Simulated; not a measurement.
**A series of single points on TiRh**

System: TiRh (2 atoms in the cell).
Method: DFT, PBEsol, PAW with the program's default frozen-core files, scalar-relativistic; elastic constants from stresses of strained cells, no spin polarisation.

The 7 runs differ only in the geometry, by an even scaling of the cell at fixed fractional positions. The structure derives from a Materials Project entry.

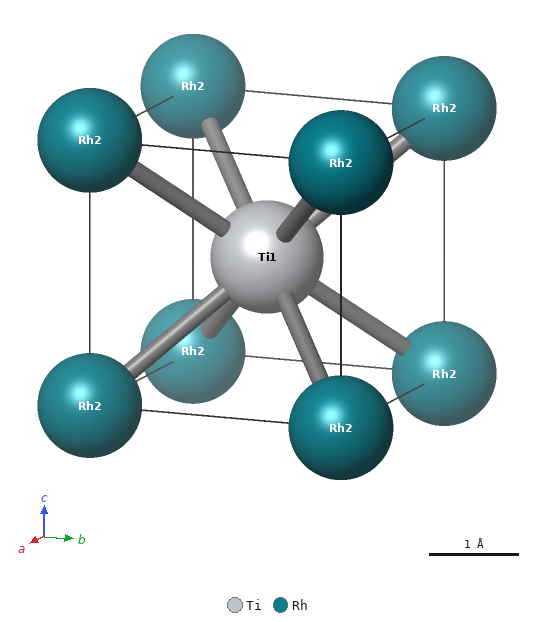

Figure 1. The structure of run 4 (ball-and-stick view of the cell of the calculation, seen slightly off an axis; atoms are numbered from 1 in the order of the input).

**Input of run 4**
```yaml
crystal:
  lattice:
    - [3.05248775887, 0.0, 0.0]
    - [0.0, 3.05248775887, 0.0]
    - [0.0, 0.0, 3.05248775887]
  atoms:
    - { symbol: Ti, position: [0.5, 0.5, 0.5] }
    - { symbol: Rh, position: [0.0, 0.0, 0.0] }
kpoints:
  mp_grid: { grid: [16, 16, 16] }
scf:
  occupations: { method: fermi_dirac, width: 0.08 }
hamiltonian:
  xc: pbesol
  pseudopotentials: { kind: paw }
elastic:
  mode: relaxed_ion
  stencil: two_point
  amplitude: 0.005
```

Command:
```bash
dft run input.yaml --threads 1 --pin off --max-ram 3072MiB --backend cpu --events-out ev --progress --plain --runs-dir out
```

Run 6 differs from it as follows:
```diff
-    - [3.05248775887, 0.0, 0.0]
-    - [0.0, 3.05248775887, 0.0]
-    - [0.0, 0.0, 3.05248775887]
+    - [3.06660065463, 0.0, 0.0]
+    - [0.0, 3.06660065463, 0.0]
+    - [0.0, 0.0, 3.06660065463]
```

**Results, with one run withheld**

| run | volume per atom (Å³) | free energy per atom, from the lowest run given (meV) | pressure (GPa) |
| --- | --- | --- | --- |
| 1 | 13.599 | 39.39 | 15.01 |
| 2 | 13.864 | 18.72 | 10.00 |
| 3 | 14.037 | 9.59 | 7.00 |
| 4 | 14.221 | 3.28 | 4.00 |
| 5 | 14.353 | 0.83 | 1.98 |
| 6 | 14.419 | ? | ? |
| 7 | 14.488 | 0.00 | 0.00 |

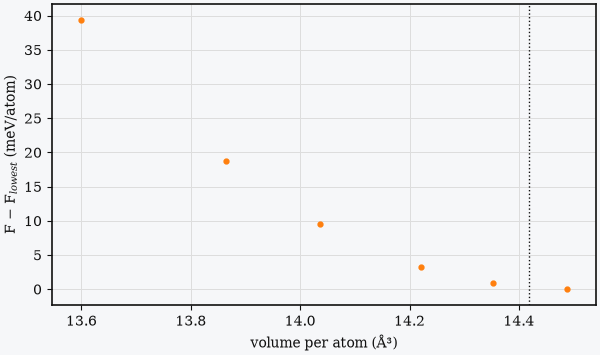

Figure 2. Free energy per atom of the runs given; the dotted line marks run 6.

What should run 6 give?

A cubic polynomial in V^(−2/3) (the Birch–Murnaghan form), fitted to the 6 runs given, misses them by at most 0.02 meV per atom. With x = V^(−2/3) − 0.17143 Å⁻², it reads F = 7.4594 + 4713.1 x + 7.4926e+05 x² + 1.5999e+06 x³ (meV per atom). At run 6 it gives 0.22 meV per atom, and the run itself gives 0.21. The slope of the fit gives a pressure −dF/dV of 1.01 GPa there, and the run prints 0.99 GPa. The fit has no minimum inside this range.

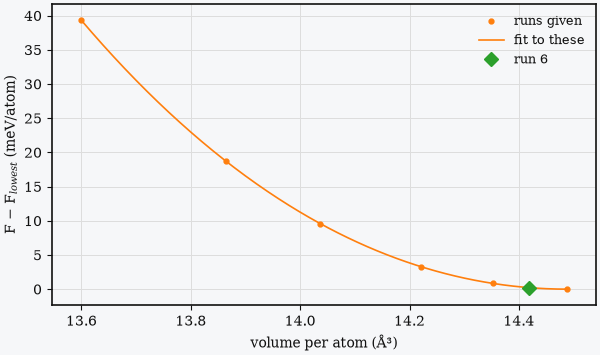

Figure 3. The fit and the withheld run.

**Output, shortened to warnings, some set-up lines, iterations and results (run 6)**
```
Basis set: ecut = 420 eV, 587 PW (Γ), exchange–correlation on 48×48×48 points (8 copies of the dense FFT grid, shifted against one another)
Symmetry: 48 space group operations
k-points: 165 of 4096
Initial density: superposition of atomic densities (neutral atoms: chi_scale 0, normalization atom), corrected by the library's trained network
[...]
SCF iter   1: F=—  HF=-8814.130572 eV  |F-HF|=—  |Δ(HF+E_count)|=         —  Δρ=1.23e-2  dr2=5.38e-2  ethr=1.77e-3  ⟨swp⟩=4.2  Hψ=12212  notcnv=0
SCF iter   2: F=—  HF=-8814.124788 eV  |F-HF|=—  |Δ(HF+E_count)|=   5.78e-3  Δρ=6.82e-3  dr2=1.99e-2  ethr=1.86e-4  ⟨swp⟩=2.0  Hψ=4955  notcnv=0
SCF iter   3: F=—  HF=-8814.122297 eV  |F-HF|=—  |Δ(HF+E_count)|=   2.49e-3  Δρ=1.33e-3  dr2=8.20e-4  ethr=6.85e-5  ⟨swp⟩=1.2  Hψ=3184  notcnv=0
SCF iter   4: F=—  HF=-8814.122249 eV  |F-HF|=—  |Δ(HF+E_count)|=   4.81e-5  Δρ=1.75e-4  dr2=5.95e-6  ethr=2.83e-6  ⟨swp⟩=1.5  Hψ=3280  notcnv=0
SCF iter   5: F=—  HF=-8814.122258 eV  |F-HF|=—  |Δ(HF+E_count)|=   9.11e-6  Δρ=1.30e-5  dr2=2.71e-8  ethr=2.05e-8  ⟨swp⟩=2.8  Hψ=5901  notcnv=0
[... 33 lines ...]
SCF iter   3: F=—  HF=-8814.122114 eV  |F-HF|=—  |Δ(HF+E_count)|=   3.68e-8  Δρ=4.59e-6  dr2=4.20e-10  ethr=2.10e-11  ⟨swp⟩=1.0  Hψ=12499  notcnv=0
SCF iter   4: F=—  HF=-8814.122114 eV  |F-HF|=—  |Δ(HF+E_count)|=   2.38e-9  Δρ=5.60e-7  dr2=1.95e-11  ethr=1.45e-12  ⟨swp⟩=2.8  Hψ=24203  notcnv=0
SCF iter   5: F=—  HF=-8814.122114 eV  |F-HF|=—  |Δ(HF+E_count)|=  2.91e-11  Δρ=5.66e-8  dr2=5.31e-13  ethr=6.74e-14 (applied; sched 1.00e-12)  ⟨swp⟩=1.2  Hψ=12987  notcnv=0
SCF iter   6: F=-8814.122114 eV  HF=-8814.122114 eV  |F-HF|=1.82e-12  |Δ(HF+E_count)|=  1.82e-12  Δρ=8.83e-9  dr2=7.86e-15  ethr=1.00e-12  ⟨swp⟩=4.0  Hψ=37806  notcnv=0
SCF 5 converged in 6 iterations: F = -8814.122114 eV  dr2 = 7.86e-15
SCF converged after 9 iterations
Free energy (F): -8814.122259 eV
Harris-Foulkes:  -8814.122259 eV  (|F-HF|=0.00e0)
Internal energy: -8814.064451 eV  (E = F + TS)
E sigma→0 (E₀):  -8814.093355 eV
Entropy (-TS):   -0.057808 eV (-28.904 meV/atom)
Fermi energy:    19.280628 eV
--- Per-component energies (eV) ---
  E_band       = -239.910422
  E_kinetic    = 848.135903
  E_local      = -2410.466840  (includes V_loc(G=0)·N_el)
  E_nonlocal   = 365.030815
  E_hartree    = 900.446651
  E_xc         = -318.847537
  E_vxc        = -401.514216  (∫ρ·V_xc dr)
  E_paw        = -4546.185044  (= ΣΔE_a)
  E_vpaw       = -441.990321  (= ΣTr[D̂ρ^β])
  E_aug_tail   = 0.000932  (compensation charges beyond the density's cutoff)
  E_ewald      = -3652.594915
  E_core_change = 0.415584  (= ΣΔE_core)
  E_smearing   = -0.057808  (= −TS)
  E_closure    = -0.000000  (closes the sum)
  Σ components = -8814.122259   (vs F -8814.122259, Δ=0.00e0)
--- Forces (eV/Å), atoms counted from 1 ---
  atom   1  Ti     0.00000000    -0.00000000     0.00000000
  atom   2  Rh    -0.00000000     0.00000000    -0.00000000
  max |Σ_I F_I| component: 2.06e-29 eV/Å
--- Stress (GPa, compression-positive) ---
        0.994767       0.000000       0.000000
        0.000000       0.994767       0.000000
        0.000000       0.000000       0.994767
  P = ⅓ Tr σ = 0.9948 GPa (9.948 kbar)
--- Elastic constants: 2 strain directions × 2 members + reference (group order 48) ---
  dense FFT box of the reference and of every strained cell: 24×24×24
  strains applied: 11, 23; error gains: componentwise 1.00 (the most a stress slope's error grows in a printed constant), spectral 1.73 (1 for all six strains in a standard setting)
  C = ∂σ_k/∂η_j (tension-positive GPa; Voigt order 11 22 33 23 13 12):
       164.265    234.125    234.125     -0.000     -0.000     -0.000
       234.125    164.265    234.125     -0.000     -0.000     -0.000
       234.125    234.125    164.265     -0.000     -0.000     -0.000
         0.000     -0.000     -0.000     65.478      0.000      0.000
         0.000      0.000     -0.000      0.000     65.478      0.000
         0.000     -0.000     -0.000      0.000      0.000     65.478
  reference stress σ⁰ (GPa):     -0.995     -0.995     -0.995     -0.000     -0.000     -0.000
  C* (energy form; C + prestress term) asymmetry max|C*_kj − C*_jk| = 5.684e-14 GPa — a small one proves nothing (zero by symmetry where the batch's group is 432, −43m or m−3m); a large one is finite-difference/SCF noise where every solve meets its electron count
  moduli (Voigt/Reuss/Hill, GPa): K = 210.84/210.84/210.84   G = 25.31/-437.05/-205.87   E = -915.63   ν = 1.224
  mechanically stable: NO (min eigenvalue of sym C = -69.86 GPa)
[...]
```

Timing: 7 timed runs behind this (PBEsol elastic-constant; inputs of 2 atoms) took 62 to 63 s of wall time each (median 62 s), on one thread of Arm Neoverse V2. The hosts were shared, so the times are rough. The program was a development build.
